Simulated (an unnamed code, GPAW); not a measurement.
## Zr2BrCl (model structure) sheet: optical absorption

Aim: how much light one layer of Zr2BrCl (model structure) absorbs, and at which energies. The cell was made here by substitution or stacking, whether or not such a phase is known. The cell is first relaxed with the unnamed code.

Program: GPAW 26.7.0. Level of theory: DFT, PBE, plane-wave PAW (GPAW data sets), scalar-relativistic, RPA, optical limit. Results are calculated unless marked as measured.

**1. Set-up**

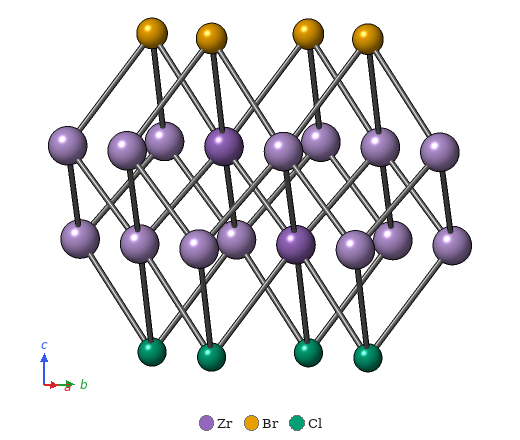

Start, viewed from the side, with the c axis up; zirconium purple, bromine orange, chlorine teal. Some periodic images of atoms are drawn too.

The cell holds 4 atoms: 2 Zr, 1 Br and 1 Cl. Cell: a = 3.510 Å, b = 3.510 Å, c = 37.981 Å, α = 90.0°, β = 90.0°, γ = 60.0°. The Cl of the upper face replaced by Br in a single layer of ZrCl. Vacuum lies along c. The height across the vacuum is the one that the program set for its solve, not the one typed.

**2. Relaxation**

Spectra hang on bond lengths, so the cell is first brought to its minimum.

This step: DFT, PBE, plane-wave PAW, default files, scalar-relativistic, relaxation (unnamed code).

Contents of input.yaml:

```yaml
crystal:
  lattice:
    - [3.5097148018, 0.0, 0.0]
    - [1.7548574009, 3.0395021784, 0.0]
    - [0.0, 0.0, 22.888944]
  atoms:
    - { symbol: Zr, position: [0.3333333333, 0.3333333333, 0.54683367] }
    - { symbol: Zr, position: [0.6666666667, 0.6666666667, 0.45316633] }
    - { symbol: Br, position: [0.0, 0.0, 0.65488678] }
    - { symbol: Cl, position: [0.0, 0.0, 0.34511322] }
  periodic: [true, true, false]
kpoints:
  mp_grid: { grid: [7, 7, 1] }
scf:
  occupations: { method: fermi_dirac, width: 0.05 }
hamiltonian:
  xc: pbe
output:
  forces: true
  stress: true
relax:
  f_tol: 0.02
  max_steps: 50
  cell: {}
```

The run is started by

```bash
dft run input.yaml --threads 1 --pin off --max-ram 4096MiB --backend cpu --events-out ev --progress --plain --runs-dir out
```

Numbers of over 12 decimals in the logs are rounded to 6 here.

Output:

```text
Warning: crystal.periodic: the lattice vector that does not repeat stood 0.000° off the slab's normal, 22.889 Å along it as the deck builds it. The run solves the slab on a vector along the normal, 37.981 Å long, with every atom where it was (on the deck's vector they left 15.80 Å outside them, and the widest stretch free of ions among them is 2.47 Å). A fractional position that the run reports is one of the run's ce [...]
crystal.periodic: the lattice vector that does not repeat stood 0.000° off the slab's normal, 22.889 Å along it as the deck builds it. The run solves the slab on a vector along the normal, 37.981 Å long, with every atom where it was (on the deck's vector they left 15.80 Å outside them, and the widest stretch free of ions among them is 2.47 Å). A fractional position that the run reports is one of the run's cell, which [...]
Engine: dft, aarch64-unknown-linux-gnu
Pseudopotentials: kind: paw
Pseudopotential: Zr, paw, valence charge 12, recommended cutoff 420 eV (normal), Zr.paw
Pseudopotential: Br, paw, valence charge 7, recommended cutoff 420 eV (normal), Br.paw
Pseudopotential: Cl, paw, valence charge 7, recommended cutoff 420 eV (normal), Cl.paw
Functional definition: PBE
  parameter kappa = 0.804
  parameter beta = 0.066725
  exchange = pbe_x(kappa = kappa, mu = beta*pi^2/3)
  correlation = pbe_c(beta = beta)
Crystal: 4 atoms, lattice volume = 405.171 Å³
Basis set: ecut = 420 eV, 7897 PW (Γ), exchange–correlation on 48×48×512 points (8 copies of the dense FFT grid, shifted against one another)
Bands: 23, of which v1, the nominal top of the filled ones, is band 19 counted from 1 (18 counted from 0)
Symmetry: 6 space group operations
Space group: P3m1 (ITA 156), of the structure as read, at distance tolerance 7.4e-5 Å
k-points: 8 of 49 (time reversal used)
Non-local potential: Zr, projectors of the file, l = 0: 3, l = 1: 2, l = 2: 2, l = 3: 2
Non-local potential: Br, projectors of the file, l = 0: 2, l = 1: 2, l = 2: 2
Non-local potential: Cl, projectors of the file, l = 0: 2, l = 1: 2, l = 2: 2
PAW form: soft (Blöchl's): semilocal exchange-correlation on the pseudo side does not see the compensation charge
PAW one-centre angular grid: Zr, 590 points (default); XC on 64 Gauss nodes
PAW one-centre angular grid: Br, 110 points (default); XC on 64 Gauss nodes
PAW one-centre angular grid: Cl, 110 points (default); XC on 64 Gauss nodes
Initial density: superposition of atomic densities (neutral atoms: chi_scale 0, normalization atom), corrected by the library's trained network
Initial wavefunctions: pseudopotential atomic-orbital guess
Functional: x = pbe(κ = 0.804, μ = 0.219515), c = pbe(β = 0.066725)
SCF iter   1: F=—  HF=-12232.604678 eV  |F-HF|=—  |Δ(HF+E_count)|=         —  Δρ=2.06e-3  dr2=2.42e-2  ethr=1.77e-3  ⟨swp⟩=10.8  Hψ=1259  notcnv=0
preconditioner: auto → LDOS  [insulator: Δε(μ)=0.410 eV  Ē_g=5.557 eV  σ=0.050 eV  W_gap=0.87  n_scr=22 (ndim 8)  ℏωp=8.7 eV  f_vac=0.717  D(μ)=0.74/eV (n_scr^D=6)  ε∞_Penn≈3.4  β→1.0]
SCF iter   2: F=—  HF=-12232.612084 eV  |F-HF|=—  |Δ(HF+E_count)|=   7.41e-3  Δρ=9.14e-4  dr2=2.51e-2  ethr=6.36e-5  ⟨swp⟩=3.5  Hψ=515  notcnv=0
SCF iter   3: F=—  HF=-12232.610303 eV  |F-HF|=—  |Δ(HF+E_count)|=   1.78e-3  Δρ=3.45e-4  dr2=5.87e-3  ethr=6.36e-5  ⟨swp⟩=2.1  Hψ=267  notcnv=0
SCF iter   4: F=—  HF=-12232.610053 eV  |F-HF|=—  |Δ(HF+E_count)|=   2.51e-4  Δρ=2.31e-4  dr2=7.86e-4  ethr=1.54e-5  ⟨swp⟩=2.9  Hψ=278  notcnv=0
SCF iter   5: F=—  HF=-12232.609947 eV  |F-HF|=—  |Δ(HF+E_count)|=   1.06e-4  Δρ=6.66e-5  dr2=2.15e-5  ethr=2.07e-6  ⟨swp⟩=2.9  Hψ=290  notcnv=0
SCF iter   6: F=—  HF=-12232.610110 eV  |F-HF|=—  |Δ(HF+E_count)|=   1.63e-4  Δρ=2.03e-5  dr2=2.42e-6  ethr=5.66e-8  ⟨swp⟩=3.1  Hψ=402  notcnv=0
SCF iter   7: F=—  HF=-12232.610110 eV  |F-HF|=—  |Δ(HF+E_count)|=   6.25e-7  Δρ=4.51e-6  dr2=2.67e-7  ethr=6.36e-9  ⟨swp⟩=3.1  Hψ=414  notcnv=0
SCF iter   8: F=—  HF=-12232.610111 eV  |F-HF|=—  |Δ(HF+E_count)|=   3.28e-7  Δρ=2.81e-6  dr2=1.97e-7  ethr=2.63e-10  ⟨swp⟩=7.0  Hψ=883  notcnv=0
SCF iter   9: F=-12232.610111 eV  HF=-12232.610111 eV  |F-HF|=1.66e-8  |Δ(HF+E_count)|=   5.05e-8  Δρ=1.09e-6  dr2=2.03e-8  ethr=2.63e-10  ⟨swp⟩=4.0  Hψ=716  notcnv=0
SCF 1 converged in 9 iterations: F = -12232.610111 eV  dr2 = 2.03e-8
  greatest PAW one-centre occupation: 0.996 electrons in one spin orbital (limit 2), on the Zr atom at site 0 (counted from 0), in its partial waves of l = 0
relax step   1: F+E_penalty+E_count = -12232.61011058 eV  Δ(F+E_penalty+E_count) = +0.000e0 eV  max|allowed force component| = 4.652e0 eV/Å  Δτ_max = 0.0000 Å  P = -2.494 N/m  Ω = 405.171 Å³  fix = [c, alpha, beta]  reactions: c +0.000 N/m  (9 SCF iters, dr2 threshold 1.00e-7 eV, accepted)
Crystal: 4 atoms, lattice volume = 404.015 Å³
Basis set: ecut = 420 eV, 7885 PW (Γ), exchange–correlation on 48×48×512 points (8 copies of the dense FFT grid, shifted against one another)
Initial density: handed on by an earlier stage of this run
Initial wavefunctions: those handed on with the density
iter 1 solved again at ethr=2.10e-3 eV; its pass at ethr=3.10e-3 eV (dr2=7.99e-1 eV) is discarded
SCF iter   1: F=—  HF=-12234.214684 eV  |F-HF|=—  |Δ(HF+E_count)|=         —  Δρ=6.82e-3  dr2=8.73e-1  ethr=2.10e-3  ⟨swp⟩=1.5  Hψ=1586  notcnv=0
preconditioner: auto → LDOS  [insulator: Δε(μ)=0.377 eV  Ē_g=6.198 eV  σ=0.050 eV  W_gap=0.87  n_scr=22 (ndim 8)  ℏωp=8.7 eV  f_vac=0.724  D(μ)=0.77/eV (n_scr^D=6)  ε∞_Penn≈3.0  β→1.0]
SCF iter   2: F=—  HF=-12235.157652 eV  |F-HF|=—  |Δ(HF+E_count)|=   9.43e-1  Δρ=1.42e-2  dr2=5.73e0  ethr=2.10e-3  ⟨swp⟩=5.2  Hψ=473  notcnv=0  recentre
SCF iter   3: F=—  HF=-12234.085865 eV  |F-HF|=—  |Δ(HF+E_count)|=    1.07e0  Δρ=2.16e-3  dr2=2.78e-2  ethr=2.10e-3  ⟨swp⟩=4.2  Hψ=449  notcnv=0
SCF iter   4: F=—  HF=-12234.088441 eV  |F-HF|=—  |Δ(HF+E_count)|=   2.58e-3  Δρ=1.25e-3  dr2=2.78e-2  ethr=7.32e-5  ⟨swp⟩=3.0  Hψ=449  notcnv=0
SCF iter   5: F=—  HF=-12234.084198 eV  |F-HF|=—  |Δ(HF+E_count)|=   4.24e-3  Δρ=4.57e-4  dr2=2.55e-3  ethr=7.32e-5  ⟨swp⟩=2.4  Hψ=259  notcnv=0
SCF iter   6: F=—  HF=-12234.084063 eV  |F-HF|=—  |Δ(HF+E_count)|=   1.35e-4  Δρ=1.98e-4  dr2=1.30e-4  ethr=6.70e-6  ⟨swp⟩=2.9  Hψ=352  notcnv=0
SCF iter   7: F=—  HF=-12234.084290 eV  |F-HF|=—  |Δ(HF+E_count)|=   2.27e-4  Δρ=6.47e-5  dr2=6.21e-5  ethr=3.42e-7  ⟨swp⟩=3.5  Hψ=430  notcnv=0
SCF iter   8: F=—  HF=-12234.084292 eV  |F-HF|=—  |Δ(HF+E_count)|=   2.18e-6  Δρ=2.77e-5  dr2=7.95e-6  ethr=1.63e-7  ⟨swp⟩=2.2  Hψ=262  notcnv=0
SCF iter   9: F=-12234.084293 eV  HF=-12234.084292 eV  |F-HF|=4.91e-7  |Δ(HF+E_count)|=   4.81e-7  Δρ=7.65e-6  dr2=1.98e-7  ethr=1.05e-9  ⟨swp⟩=6.2  Hψ=1109  notcnv=0
SCF 2 converged in 9 iterations: F = -12234.084293 eV  dr2 = 1.98e-7
relax step   2: F+E_penalty+E_count = -12234.08429294 eV  Δ(F+E_penalty+E_count) = -1.474e0 eV  max|allowed force component| = 2.219e0 eV/Å  Δτ_max = 0.1950 Å  P = -4.366 N/m  Ω = 404.015 Å³  energy of the carried Pulay correction = +2.159e-5 eV  fix = [c, alpha, beta]  reactions: c -0.000 N/m  (9 SCF iters, dr2 threshold 4.00e-7 eV, accepted)
Crystal: 4 atoms, lattice volume = 400.807 Å³
Basis set: ecut = 420 eV, 7837 PW (Γ), exchange–correlation on 48×48×512 points (8 copies of the dense FFT grid, shifted against one another)
iter 1 solved again at ethr=1.51e-3 eV; its pass at ethr=3.10e-3 eV (dr2=5.73e-1 eV) is discarded
SCF iter   1: F=—  HF=-12234.765671 eV  |F-HF|=—  |Δ(HF+E_count)|=         —  Δρ=5.22e-3  dr2=5.78e-1  ethr=1.51e-3  ⟨swp⟩=1.4  Hψ=1444  notcnv=0
preconditioner: auto → LDOS  [insulator: Δε(μ)=0.128 eV  Ē_g=6.877 eV  σ=0.050 eV  W_gap=0.55  n_scr=22 (ndim 8)  ℏωp=8.7 eV  f_vac=0.733  D(μ)=1.70/eV (n_scr^D=10)  ε∞_Penn≈2.6  β→1.0]
SCF iter   2: F=—  HF=-12235.015028 eV  |F-HF|=—  |Δ(HF+E_count)|=   2.49e-1  Δρ=9.10e-3  dr2=1.78e0  ethr=1.51e-3  ⟨swp⟩=4.4  Hψ=443  notcnv=0  recentre
SCF iter   3: F=—  HF=-12234.668012 eV  |F-HF|=—  |Δ(HF+E_count)|=   3.47e-1  Δρ=9.10e-4  dr2=1.22e-2  ethr=1.51e-3  ⟨swp⟩=3.4  Hψ=429  notcnv=0
SCF iter   4: F=—  HF=-12234.666329 eV  |F-HF|=—  |Δ(HF+E_count)|=   1.68e-3  Δρ=4.25e-4  dr2=3.16e-3  ethr=3.22e-5  ⟨swp⟩=2.9  Hψ=409  notcnv=0
SCF iter   5: F=—  HF=-12234.665893 eV  |F-HF|=—  |Δ(HF+E_count)|=   4.36e-4  Δρ=1.60e-4  dr2=1.18e-4  ethr=8.31e-6  ⟨swp⟩=2.9  Hψ=269  notcnv=0
SCF iter   6: F=—  HF=-12234.666096 eV  |F-HF|=—  |Δ(HF+E_count)|=   2.04e-4  Δρ=6.55e-5  dr2=1.53e-5  ethr=3.10e-7  ⟨swp⟩=3.0  Hψ=362  notcnv=0
SCF iter   7: F=—  HF=-12234.666118 eV  |F-HF|=—  |Δ(HF+E_count)|=   2.21e-5  Δρ=1.77e-5  dr2=1.16e-6  ethr=4.04e-8  ⟨swp⟩=2.6  Hψ=357  notcnv=0
SCF iter   8: F=-12234.666120 eV  HF=-12234.666120 eV  |F-HF|=1.86e-7  |Δ(HF+E_count)|=   1.74e-6  Δρ=4.82e-6  dr2=7.99e-8  ethr=1.05e-9  ⟨swp⟩=7.2  Hψ=919  notcnv=0
SCF 3 converged in 8 iterations: F = -12234.666120 eV  dr2 = 7.99e-8
relax step   3: F+E_penalty+E_count = -12234.66612035 eV  Δ(F+E_penalty+E_count) = -5.818e-1 eV  max|allowed force component| = 1.192e0 eV/Å  Δτ_max = 0.1966 Å  P = -3.119 N/m  Ω = 400.807 Å³  energy of the carried Pulay correction = +8.181e-5 eV  fix = [c, alpha, beta]  reactions: c -0.000 N/m  (8 SCF iters, dr2 threshold 4.00e-7 eV, accepted)
[...]
relax step   4: F+E_penalty+E_count = -12234.92120950 eV  Δ(F+E_penalty+E_count) = -2.551e-1 eV  max|allowed force component| = 7.288e-1 eV/Å  Δτ_max = 0.1963 Å  P = -0.171 N/m  Ω = 396.941 Å³  energy of the carried Pulay correction = +1.550e-4 eV  fix = [c, alpha, beta]  reactions: c -0.000 N/m  (8 SCF iters, dr2 threshold 4.00e-7 eV, accepted)
[...]
relax step   5: F+E_penalty+E_count = -12234.97515113 eV  Δ(F+E_penalty+E_count) = -5.394e-2 eV  max|allowed force component| = 3.077e-1 eV/Å  Δτ_max = 0.0799 Å  P = -0.141 N/m  Ω = 401.960 Å³  energy of the carried Pulay correction = +6.011e-5 eV  fix = [c, alpha, beta]  reactions: c -0.000 N/m  (7 SCF iters, dr2 threshold 4.00e-7 eV, accepted)
[...]
relax step   6: F+E_penalty+E_count = -12234.97828238 eV  Δ(F+E_penalty+E_count) = -3.131e-3 eV  max|allowed force component| = 1.006e-1 eV/Å  Δτ_max = 0.0228 Å  P = -0.108 N/m  Ω = 401.832 Å³  energy of the carried Pulay correction = +6.252e-5 eV  fix = [c, alpha, beta]  reactions: c -0.000 N/m  (6 SCF iters, dr2 threshold 4.00e-7 eV, accepted)
[...]
relax step   7: F+E_penalty+E_count = -12234.97886070 eV  Δ(F+E_penalty+E_count) = -5.783e-4 eV  max|allowed force component| = 5.240e-3 eV/Å  Δτ_max = 0.0085 Å  P = -0.021 N/m  Ω = 400.945 Å³  energy of the carried Pulay correction = +7.921e-5 eV  fix = [c, alpha, beta]  reactions: c -0.000 N/m  (6 SCF iters, dr2 threshold 4.00e-7 eV, accepted)
Initial wavefunctions: pseudopotential atomic-orbital guess (no wavefunctions were taken with the density)
iter 1 solved again at ethr=8.27e-8 eV; its pass at ethr=3.10e-3 eV (dr2=3.14e-5 eV) is discarded
SCF iter   1: F=—  HF=-12234.978599 eV  |F-HF|=—  |Δ(HF+E_count)|=         —  Δρ=5.29e-6  dr2=5.95e-8  ethr=8.27e-8  ⟨swp⟩=7.6  Hψ=2277  notcnv=0
preconditioner: auto → LDOS  [insulator: Δε(μ)=0.420 eV  Ē_g=7.729 eV  σ=0.050 eV  W_gap=0.84  n_scr=22 (ndim 8)  ℏωp=8.7 eV  f_vac=0.745  D(μ)=0.71/eV (n_scr^D=6)  ε∞_Penn≈2.3  β→1.0]
SCF iter   2: F=—  HF=-12234.978774 eV  |F-HF|=—  |Δ(HF+E_count)|=   1.75e-4  Δρ=3.25e-6  dr2=2.51e-7  ethr=1.57e-10  ⟨swp⟩=5.0  Hψ=645  notcnv=0
SCF iter   3: F=—  HF=-12234.978774 eV  |F-HF|=—  |Δ(HF+E_count)|=   3.25e-8  Δρ=9.14e-7  dr2=2.31e-8  ethr=1.57e-10  ⟨swp⟩=3.0  Hψ=300  notcnv=0
SCF iter   4: F=—  HF=-12234.978774 eV  |F-HF|=—  |Δ(HF+E_count)|=  4.27e-10  Δρ=3.18e-7  dr2=1.46e-9  ethr=6.08e-11  ⟨swp⟩=2.9  Hψ=301  notcnv=0
SCF iter   5: F=—  HF=-12234.978774 eV  |F-HF|=—  |Δ(HF+E_count)|=  5.31e-10  Δρ=1.06e-7  dr2=9.05e-11  ethr=3.83e-12  ⟨swp⟩=3.0  Hψ=357  notcnv=0
SCF iter   6: F=-12234.978774 eV  HF=-12234.978774 eV  |F-HF|=2.31e-10  |Δ(HF+E_count)|=  2.86e-10  Δρ=3.59e-8  dr2=6.57e-12  ethr=1.00e-12  ⟨swp⟩=8.2  Hψ=1387  notcnv=0
SCF 8 converged in 6 iterations: F = -12234.978774 eV  dr2 = 6.57e-12
relax step   8: F+E_penalty+E_count = -12234.97877435 eV  Δ(F+E_penalty+E_count) = +8.636e-5 eV  max|allowed force component| = 5.363e-3 eV/Å  Δτ_max = 0.0000 Å  P = -0.020 N/m  Ω = 400.945 Å³  fix = [c, alpha, beta]  reactions: c -0.000 N/m  stress off target by 1.99e-2 N/m on what of the cell is left free  SCF on the basis re-selected at this cell (its energy is not comparable with the rows above)  (6 SCF iters)
basis re-selected at this cell: Δ(F+E_penalty+E_count) = +8.636e-5 eV, ΔP = +0.001 N/m vs the last step (what re-selecting the basis moved, of the pressure what is left beyond the Pulay correction that the steps carried, after the strain that the cell walked since its last selection, with what the two solves' SCF thresholds leave and, on support functions, any second-order correction that the steps lacked; it is no m [...]
SCF converged after 6 iterations
Free energy (F): -12234.978774 eV
Harris-Foulkes:  -12234.978774 eV  (|F-HF|=2.31e-10)
Internal energy: -12234.972499 eV  (E = F + TS)
E sigma→0 (E₀):  -12234.975637 eV
Entropy (-TS):   -0.006275 eV (-1.569 meV/atom)
Fermi energy:    -3.705775 eV
--- Per-component energies (eV) ---
  E_band       = -814.044047
  E_kinetic    = 958.616690
  E_local      = -89200.260885  (includes V_loc(G=0)·N_el)
  E_nonlocal   = 258.102160
  E_hartree    = 43972.698872
  E_xc         = -694.668413
  E_vxc        = -607.119192  (∫ρ·V_xc dr)
  E_paw        = -8813.664976  (= ΣΔE_a)
  E_vpaw       = -168.780537  (= ΣTr[D̂ρ^β])
  E_aug_tail   = 0.000138  (compensation charges beyond the density's cutoff)
  E_ewald      = 41284.203916
  E_smearing   = -0.006275  (= −TS)
  E_closure    = -0.000000  (closes the sum)
  Σ components = -12234.978774   (vs F -12234.978774, Δ=0.00e0)
--- Forces (eV/Å), atoms counted from 1 ---
  atom   1  Zr    -0.00000000    -0.00000000     0.00334495
  atom   2  Zr    -0.00000000     0.00000000     0.00116832
  atom   3  Br     0.00000000    -0.00000000    -0.00536331
  atom   4  Cl    -0.00000000     0.00000000     0.00085011
  max |Σ_I F_I| component: 6.55e-8 eV/Å
--- 2D stress c σ (N/m, compression-positive) ---
       -0.019908       0.000000       0.000000
        0.000000      -0.019908      -0.000000
        0.000000      -0.000000      -0.000000
  P = ½ c Tr σ = -0.0199 N/m
--- Relaxed structure (7 steps of the walk, 7 accepted, 1 SCFs on fresh bases) ---
  F+E_penalty+E_count = -12234.97877435 eV   max|allowed force component| = 5.363e-3 eV/Å   (the final SCF, on the basis selected at the relaxed cell)
  cell:  # Å, volume = 400.9452 Å³
    - [3.491365, 0, 0]
    - [1.745683, 3.023611, 0]
    - [0, 0, 37.980779]
  atoms:
    - { symbol: Zr, position: [0.333333, 0.333333, 0.331202] }
    - { symbol: Zr, position: [0.666667, 0.666667, 0.268992] }
    - { symbol: Br, position: [0, 0, 0.381422] }
    - { symbol: Cl, position: [0, 0, 0.223675] }
```

Wall time 60 s (1 thread of Arm Neoverse V1, shared host); peak memory 0.49 GiB.

With the open boundary the program solves in a cell lengthened to 38.0 Å along the normal; volumes below are of that cell.

The steps of the relaxation:

```csv
step,energy less that of the first step (eV),largest force component (eV/Å),volume (Å³)
1,0.0000,4.6522,405.17
2,-1.4742,2.2186,404.01
3,-2.0560,1.1918,400.81
4,-2.3111,0.7288,396.94
5,-2.3650,0.3078,401.96
6,-2.3682,0.1006,401.83
7,-2.3687,0.0052,400.95
8*,-2.3687,0.0054,400.95
```

Relaxation steps marked * repeat the geometry before them on a plane-wave basis chosen anew for their cell, so energy and pressure can jump there.

The run keeps the 6 symmetry operations that it works with, so distortions that break them were not tested.

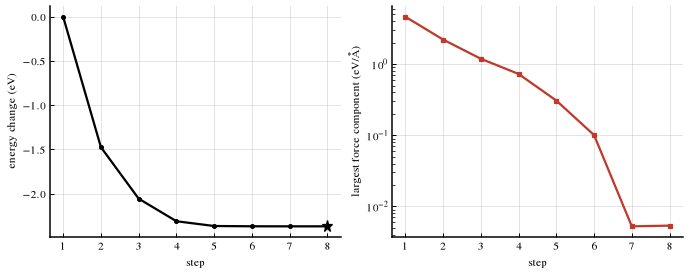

Energy and largest force along the relaxation. Stars mark steps on a basis chosen anew.

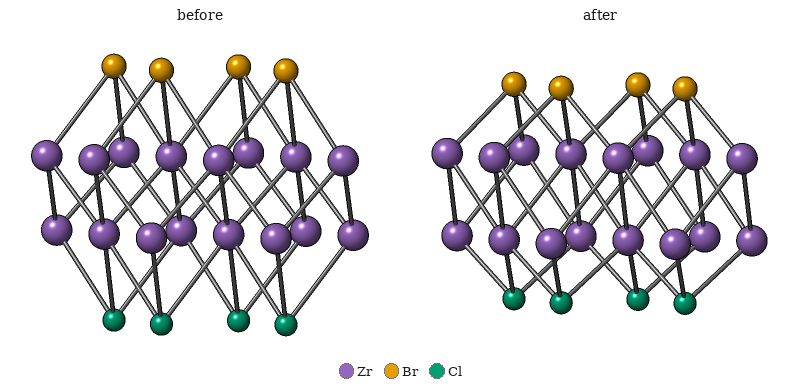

Before and after, at one scale.

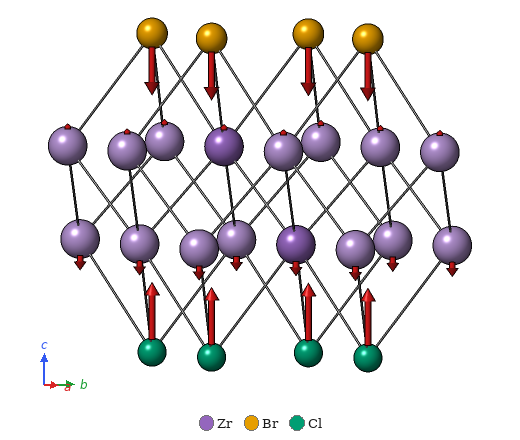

Displacements in the relaxation, exaggerated, measured against the changing cell; the longest in the cell stands for 0.60 Å. Some periodic images of atoms are drawn too.

```csv
cell as run,before,after,change
a (Å),3.510,3.491,-0.5 %
b (Å),3.510,3.491,-0.5 %
```

The atoms that moved most (Å, along periodic axes as changes of fractional coordinates times the final cell, across vacuum about the mean position):

```csv
atom,dx,dy,dz,length
Cl4,0.000,0.000,0.596,0.596
Br3,0.000,0.000,-0.503,0.503
Zr2,0.000,0.000,-0.156,0.156
Zr1,0.000,0.000,0.063,0.063
```

Final coordinates:

```xyz
4
Lattice="3.4914 0.0000 0.0000 1.7457 3.0236 0.0000 0.0000 0.0000 37.9808" Properties=species:S:1:pos:R:3
Zr    1.7457    1.0079   12.5793
Zr    3.4914    2.0157   10.2165
Br    0.0000    0.0000   14.4867
Cl    0.0000    0.0000    8.4954
```

The relaxation ends with a largest force component of 0.0054 eV/Å.

(Continued in part 2 of 2.)

[Machine, clock and banner lines and Python warnings are left out of the logs.]

[Logs are printed without paths, hosts, clocks, repeated set-up lines and the standing remarks that a program may print on its own settings, such as how far it seeks lower states.]

[Hosts, paths, dates, database ids (printed as entryN), source tags and the programs' standing remarks are cut or masked in the printed files.]
